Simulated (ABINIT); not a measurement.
## BeTe: G0W0 calculation (part 1 of 3)

System: BeTe (F-43m, 2 atoms in the cell).
Method: Kohn-Sham DFT of a periodic cell, PBE, PseudoDojo NC SR PBE v0.4.1 standard, G0W0, no spin polarisation (ABINIT 10.8.3).

The structure derives from an entry of the Crystallography Open Database.

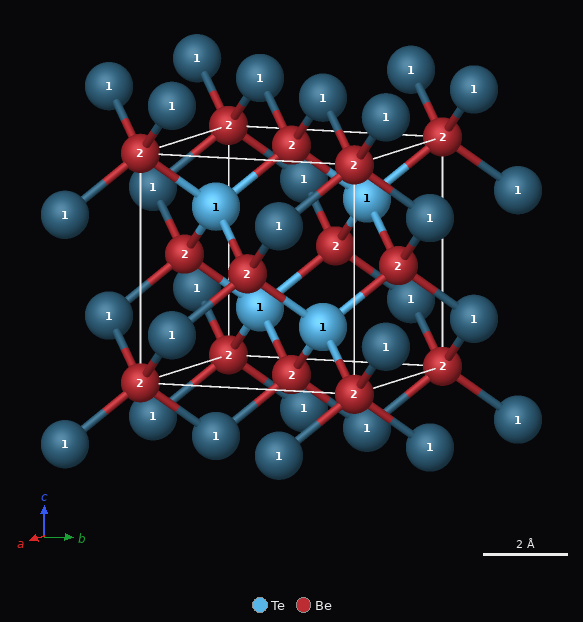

The input geometry (ball-and-stick view of the cell 4 times as large as that of the calculation, set on its symmetry axes, seen slightly off an axis; neighbours outside the cell are drawn fainter; atoms are numbered from 1 in the order of the input).

The input:
```
ndtset 4

pp_dirpath "./"
pseudos "Te.upf, Be.upf"

acell 3.9173715678 3.9173715678 3.9173715678 Angstrom
rprim
     0.0000000000     0.7071067812     0.7071067812
     0.7071067812     0.0000000000     0.7071067812
     0.7071067812     0.7071067812     0.0000000000
ntypat 2
znucl 52 4
natom 2
typat 1 2
xred
            3/4            3/4            3/4
            0.0            0.0            0.0

ecut 35.0

kptopt 1
ngkpt 6 6 6
nshiftk 1
shiftk 0.0 0.0 0.0
istwfk *1

ixc 11

occopt 1

nstep 80
diemac 6.0

iomode 3
prteig 0
prtebands 0

nband1 10
tolvrs1 1.0e-12
prtden1 1
prtwf1 0

iscf2 -2
getden2 1
nband2 88
nbdbuf2 8
tolwfr2 1.0e-12
nstep2 120
prtden2 0

optdriver3 3
getwfk3 2
nband3 80
ecuteps3 5.0
ecutwfn3 21.0
inclvkb3 2
ppmodel3 1
gwcomp3 1
gwencomp3 2.0

optdriver4 4
getwfk4 2
nband4 80
ecuteps4 5.0
ecutsigx4 35.0
ecutwfn4 35.0
symsigma4 1
getscr4 3
ppmodel4 1
gw_qprange4 1
gwcomp4 1
gwencomp4 2.0
```

Run on 4 threads of Arm Neoverse V1, 24 GiB of memory available, shared host.

Command:
```bash
mpirun --bind-to none -np 4 abinit run.abi > log 2>&1
```

What the program printed:
```
.Version 10.8.3 of ABINIT
 DATASET    1 : space group F-4 3 m (#216); Bravais cF (face-center cubic)
================================================================================
 Values of the parameters that define the memory need for DATASET  1.
     intxc =       0    ionmov =       0      iscf =       7    lmnmax =       6
     lnmax =       6     mgfft =      40  mpssoang =       3    mqgrid =    3001
     natom =       2  nloc_mem =       1    nspden =       1   nspinor =       1
    nsppol =       1      nsym =      24    n1xccc =    2501    ntypat =       2
    occopt =       1   xclevel =       2
       mpw =        2874          nfft =       64000          nkpt =          16
================================================================================
================================================================================

 DATASET    2 : space group F-4 3 m (#216); Bravais cF (face-center cubic)
================================================================================
 Values of the parameters that define the memory need for DATASET  2.
     intxc =       0    ionmov =       0      iscf =      -2    lmnmax =       6
     lnmax =       6     mgfft =      40  mpssoang =       3    mqgrid =    3001
     natom =       2  nloc_mem =       1    nspden =       1   nspinor =       1
    nsppol =       1      nsym =      24    n1xccc =    2501    ntypat =       2
    occopt =       1   xclevel =       2
       mpw =        2874          nfft =       64000          nkpt =          16
================================================================================
================================================================================

 DATASET    3 : space group F-4 3 m (#216); Bravais cF (face-center cubic)
================================================================================
 Values of the parameters that define the memory need for DATASET  3.
     intxc =       0    ionmov =       0      iscf =       7    lmnmax =       6
     lnmax =       6     mgfft =      32  mpssoang =       3    mqgrid =    3001
     natom =       2  nloc_mem =       1    nspden =       1   nspinor =       1
    nsppol =       1      nsym =      24    n1xccc =    2501    ntypat =       2
    occopt =       1   xclevel =       2
       mpw =        1363          nfft =       32768          nkpt =          16
================================================================================
================================================================================

 DATASET    4 : space group F-4 3 m (#216); Bravais cF (face-center cubic)
================================================================================
 Values of the parameters that define the memory need for DATASET  4.
     intxc =       0    ionmov =       0      iscf =       7    lmnmax =       6
     lnmax =       6     mgfft =      40  mpssoang =       3    mqgrid =    3001
     natom =       2  nloc_mem =       1    nspden =       1   nspinor =       1
    nsppol =       1      nsym =      24    n1xccc =    2501    ntypat =       2
    occopt =       1   xclevel =       2
       mpw =        2874          nfft =       64000          nkpt =          16
================================================================================
================================================================================

--------------------------------------------------------------------------------
------------- Echo of variables that govern the present computation ------------
--------------------------------------------------------------------------------
 -outvars: echo values of preprocessed input variables --------
            acell      7.4027593966E+00  7.4027593966E+00  7.4027593966E+00 Bohr
              amu      1.27600000E+02  9.01218200E+00
           diemac      6.00000000E+00
             ecut1     3.50000000E+01 Hartree
             ecut2     3.50000000E+01 Hartree
             ecut3     2.10000000E+01 Hartree
             ecut4     3.50000000E+01 Hartree
          ecuteps1     0.00000000E+00 Hartree
          ecuteps2     0.00000000E+00 Hartree
          ecuteps3     5.00000000E+00 Hartree
          ecuteps4     5.00000000E+00 Hartree
         ecutsigx1     0.00000000E+00 Hartree
         ecutsigx2     0.00000000E+00 Hartree
         ecutsigx3     0.00000000E+00 Hartree
         ecutsigx4     3.50000000E+01 Hartree
          ecutwfn1     0.00000000E+00 Hartree
          ecutwfn2     0.00000000E+00 Hartree
          ecutwfn3     2.10000000E+01 Hartree
          ecutwfn4     3.50000000E+01 Hartree
           getden1          0
           getden2          1
           getden3          0
           getden4          0
           getscr1          0
           getscr2          0
           getscr3          0
           getscr4          3
           getwfk1          0
           getwfk2          0
           getwfk3          2
           getwfk4          2
           gwcomp1          0
           gwcomp2          0
           gwcomp3          1
           gwcomp4          1
       gw_qprange1          0
       gw_qprange2          0
       gw_qprange3          0
       gw_qprange4          1
             iscf1          7
             iscf2         -2
             iscf3          7
             iscf4          7
              ixc          11
           jdtset        1    2    3    4
         kptrlatt        6    0    0      0    6    0      0    0    6
          kptrlen      4.44165564E+01
            natom           2
            nband1         10
            nband2         88
            nband3         80
            nband4         80
           nbdbuf1          0
           nbdbuf2          8
           nbdbuf3          0
           nbdbuf4          0
           ndtset           4
            ngfft1         40      40      40
            ngfft2         40      40      40
            ngfft3         32      32      32
            ngfft4         40      40      40
             nkpt          16
           npweps1          0
           npweps2          0
           npweps3        169
           npweps4        169
          npwsigx1          0
          npwsigx2          0
          npwsigx3          0
          npwsigx4       2741
            nstep1         80
            nstep2        120
            nstep3         80
            nstep4         80
             nsym          24
           ntypat           2
        optdriver1          0
        optdriver2          0
        optdriver3          3
        optdriver4          4
           prtden1          1
           prtden2          0
           prtden3          1
           prtden4          1
        prtebands           0
           prteig           0
            prtwf1          0
            prtwf2          1
            prtwf3          1
            prtwf4          1
            rprim      0.0000000000E+00  7.0710678120E-01  7.0710678120E-01
                       7.0710678120E-01  0.0000000000E+00  7.0710678120E-01
                       7.0710678120E-01  7.0710678120E-01  0.0000000000E+00
          spgroup         216
           tolvrs1     1.00000000E-12
           tolvrs2     0.00000000E+00
           tolvrs3     0.00000000E+00
           tolvrs4     0.00000000E+00
           tolwfr1     0.00000000E+00
           tolwfr2     1.00000000E-12
           tolwfr3     0.00000000E+00
           tolwfr4     0.00000000E+00
            typat      1  2
           xangst      4.1550000001E+00  4.1550000001E+00  4.1550000001E+00
                       0.0000000000E+00  0.0000000000E+00  0.0000000000E+00
            xcart      7.8518120533E+00  7.8518120533E+00  7.8518120533E+00
                       0.0000000000E+00  0.0000000000E+00  0.0000000000E+00
             xred      7.5000000000E-01  7.5000000000E-01  7.5000000000E-01
                       0.0000000000E+00  0.0000000000E+00  0.0000000000E+00
            znucl       52.00000    4.00000

================================================================================

 chkinp: Checking input parameters for consistency, jdtset=   1.

 chkinp: Checking input parameters for consistency, jdtset=   2.

 chkinp: Checking input parameters for consistency, jdtset=   3.

 chkinp: Checking input parameters for consistency, jdtset=   4.

================================================================================
== DATASET  1 ==================================================================

--- !DatasetInfo
iteration_state: {dtset: 1, }
dimensions: {natom: 2, nkpt: 16, mband: 10, nsppol: 1, nspinor: 1, nspden: 1, mpw: 2874, }
cutoff_energies: {ecut:  35.0, pawecutdg:  -1.0, }
electrons: {nelect:   2.00000000E+01, charge:   0.00000000E+00, occopt:   1.00000000E+00, tsmear:   1.00000000E-02, }
meta: {optdriver: 0, ionmov: 0, optcell: 0, iscf: 7, paral_kgb: 0, }
...

 Exchange-correlation functional for the present dataset will be:
  GGA: Perdew-Burke-Ernzerhof functional - ixc=11
  J.P.Perdew, K.Burke, M.Ernzerhof, PRL 77, 3865 (1996)

 Real(R)+Recip(G) space primitive vectors, cartesian coordinates (Bohr,Bohr^-1):
 R(1)=  0.0000000  5.2345414  5.2345414  G(1)= -0.0955194  0.0955194  0.0955194
 R(2)=  5.2345414  0.0000000  5.2345414  G(2)=  0.0955194 -0.0955194  0.0955194
 R(3)=  5.2345414  5.2345414  0.0000000  G(3)=  0.0955194  0.0955194 -0.0955194
 Unit cell volume ucvol=  2.8685730E+02 bohr^3
 Angles (23,13,12)=  6.00000000E+01  6.00000000E+01  6.00000000E+01 degrees

 getcut: wavevector=  0.0000  0.0000  0.0000  ngfft=  40  40  40
         ecut(hartree)=     35.000   => boxcut(ratio)=   2.02893

--- Pseudopotential description ------------------------------------------------
- pspini: atom type   1  psp file is ./Te.upf
  52.00000  16.00000  171031                  znucl, zion, pspdat
12 -101130 2 -1 1294                          pspcod,pspxc,lmax,lloc,mmax
     nproj     2     2     2

- pspini: atom type   2  psp file is ./Be.upf
   4.00000   4.00000  171031                  znucl, zion, pspdat
12 -101130 1 -1 1358                          pspcod,pspxc,lmax,lloc,mmax
     nproj     2     2     0

   7.96475542E+02                                ecore*ucvol(ha*bohr**3)
--------------------------------------------------------------------------------

================================================================================

--- !BeginCycle
iteration_state: {dtset: 1, }
solver: {iscf: 7, nstep: 80, nline: 4, wfoptalg: 0, }
tolerances: {tolvrs: 1.00E-12, }
...

     iter   Etot(hartree)      deltaE(h)  residm     vres2
 ETOT  1  -117.97576713272    -1.180E+02 1.203E+00 9.141E+01
 ETOT  2  -118.82594804181    -8.502E-01 2.497E-03 8.883E+01
 ETOT  3  -118.83621758525    -1.027E-02 4.796E-05 1.035E+01
 ETOT  4  -118.83752918717    -1.312E-03 2.067E-05 2.311E-02
 ETOT  5  -118.83753136646    -2.179E-06 2.448E-08 2.891E-03
 ETOT  6  -118.83753141785    -5.140E-08 6.088E-09 1.545E-03
 ETOT  7  -118.83753161561    -1.978E-07 1.094E-09 7.945E-05
 ETOT  8  -118.83753162592    -1.030E-08 1.501E-10 4.362E-07
 ETOT  9  -118.83753162596    -4.063E-11 2.735E-13 8.321E-08
 ETOT 10  -118.83753162597    -9.820E-12 9.794E-14 6.583E-11
 ETOT 11  -118.83753162597    -1.052E-12 5.977E-17 2.705E-12
 ETOT 12  -118.83753162597     2.998E-12 1.544E-18 3.092E-14

 At SCF step   12       vres2   =  3.09E-14 < tolvrs=  1.00E-12 =>converged.

 Cartesian components of stress tensor (hartree/bohr^3)
  sigma(1 1)= -1.13049144E-04  sigma(3 2)=  0.00000000E+00
  sigma(2 2)= -1.13049144E-04  sigma(3 1)=  0.00000000E+00
  sigma(3 3)= -1.13049144E-04  sigma(2 1)=  0.00000000E+00

--- !ResultsGS
iteration_state: {dtset: 1, }
comment   : Summary of ground state results
lattice_vectors:
- [  0.0000000,   5.2345414,   5.2345414, ]
- [  5.2345414,   0.0000000,   5.2345414, ]
- [  5.2345414,   5.2345414,   0.0000000, ]
lattice_lengths: [   7.40276,    7.40276,    7.40276, ]
lattice_angles: [ 60.000,  60.000,  60.000, ] # degrees, (23, 13, 12)
lattice_volume:   2.8685730E+02
convergence: {deltae:  2.998E-12, res2:  3.092E-14, residm:  1.544E-18, diffor: null, }
etotal    :  -1.18837532E+02
entropy   :   0.00000000E+00
fermie    :   1.71246112E-01
cartesian_stress_tensor: # hartree/bohr^3
- [ -1.13049144E-04,   0.00000000E+00,   0.00000000E+00, ]
- [  0.00000000E+00,  -1.13049144E-04,   0.00000000E+00, ]
- [  0.00000000E+00,   0.00000000E+00,  -1.13049144E-04, ]
pressure_GPa:   3.3260E+00
xred      :
- [  7.5000E-01,   7.5000E-01,   7.5000E-01, Te]
- [  0.0000E+00,   0.0000E+00,   0.0000E+00, Be]
cartesian_forces: # hartree/bohr
- [ -0.00000000E+00,  -0.00000000E+00,  -0.00000000E+00, ]
- [ -0.00000000E+00,  -0.00000000E+00,  -0.00000000E+00, ]
force_length_stats: {min:   0.00000000E+00, max:   0.00000000E+00, mean:   0.00000000E+00, }
...

 Integrated electronic density in atomic spheres:
 ------------------------------------------------
 Atom  Sphere_radius  Integrated_density
    1        2.00000         11.97735732
    2        2.00000          3.06557873
================================================================================

 ----iterations are completed or convergence reached----

 Mean square residual over all n,k,spin=   16.750E-20; max=  15.444E-19
 reduced coordinates (array xred) for    2 atoms
       0.750000000000      0.750000000000      0.750000000000
       0.000000000000      0.000000000000      0.000000000000
 rms dE/dt=  0.0000E+00; max dE/dt=  0.0000E+00; dE/dt below (all hartree)
    1       0.000000000000      0.000000000000      0.000000000000
    2       0.000000000000      0.000000000000      0.000000000000

 cartesian coordinates (angstrom) at end:
    1      4.15500000010718     4.15500000010718     4.15500000010718
    2      0.00000000000000     0.00000000000000     0.00000000000000
```
